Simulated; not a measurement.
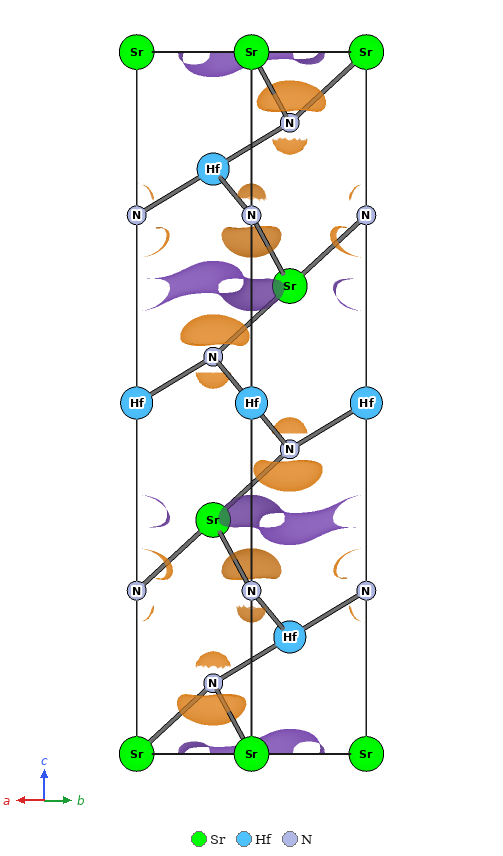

SrHfN2. Density of the crystal less the densities of its Sr sublattice and of the rest (Hf and N), each computed alone with the atoms in place (the rest with spin, the Sr sublattice without): orange surfaces at +0.05 and purple ones at −0.05 e/Å³, in the conventional cell seen along [110] (the regions close to the nuclei are left out). Cores are masked to 1.0 Å (Sr), 1.0 Å (Hf) and 0.6 Å (N).

Space group R-3m. The cell comes from a database of computed structures, not from a measurement.

Level of theory: DFT PBE, scalar-relativistic, plane waves, PAW.

Core electrons are frozen (PAW), so the fields are smoothed inside the atomic spheres.

```cif
data_structure
_symmetry_space_group_name_H-M 'P 1'
_symmetry_Int_Tables_number 1
_cell_length_a 3.3567
_cell_length_b 3.3567
_cell_length_c 17.7661
_cell_angle_alpha 90.000
_cell_angle_beta 90.000
_cell_angle_gamma 120.000
_cell_volume 173.36
loop_
_atom_site_label
_atom_site_type_symbol
_atom_site_fract_x
_atom_site_fract_y
_atom_site_fract_z
_atom_site_occupancy
Sr1 Sr 0.66667 0.33333 0.33333 1
Sr2 Sr 0.33333 0.66667 0.66667 1
Sr3 Sr 0.00000 0.00000 0.00000 1
Hf1 Hf 0.66667 0.33333 0.83333 1
Hf2 Hf 0.00000 0.00000 0.50000 1
Hf3 Hf 0.33333 0.66667 0.16667 1
N1 N 0.66667 0.33333 0.56597 1
N2 N 0.33333 0.66667 0.89930 1
N3 N 0.00000 0.00000 0.23263 1
N4 N 0.00000 0.00000 0.76737 1
N5 N 0.66667 0.33333 0.10070 1
N6 N 0.33333 0.66667 0.43403 1
```

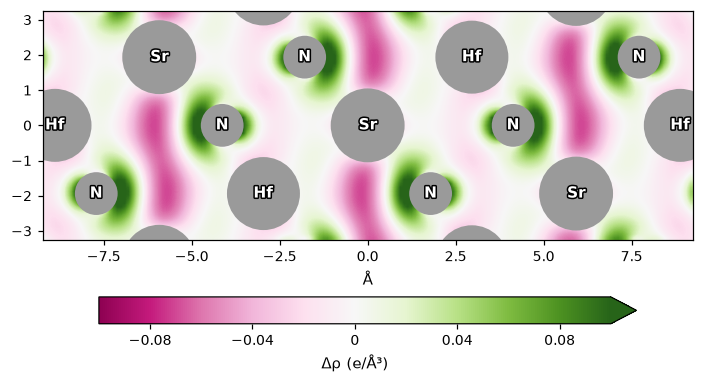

The same field as a map on the (110) plane of the conventional cell, with grey discs over the atomic cores.

> What does the difference density show?

Over the whole cell, outside the masked cores, the largest gain, 0.12 e/Å³, lies 0.7 Å from a nitrogen nucleus, and the largest loss, 0.07 e/Å³, lies 1.9 Å from a strontium nucleus and 2.0 Å from a nitrogen one.
- About 0.6 e is rearranged for each Sr atom.
- By Bader's partition Sr carries +1.35 e, so it gives electrons to the rest.

> How much energy binds the Sr sublattice to the rest, with both frozen?

E(crystal) − E(Sr sublattice) − E(rest) is −7.4 eV for each Sr atom (negative: bound). The references are the frozen sublattices, not the elements, so this isn't a formation energy. A moment in a sublattice run without spin would make it less negative.

Time and hardware: 3 timed runs behind this needed 18 s to 1.9 min of wall time each, on one thread of Arm Neoverse V1. Launch command: `dft run input.yaml --threads 1 --pin off --max-ram 2560MiB --backend cpu --events-out ev --progress --plain --runs-dir out`. The hosts were shared, and the program was a development build.
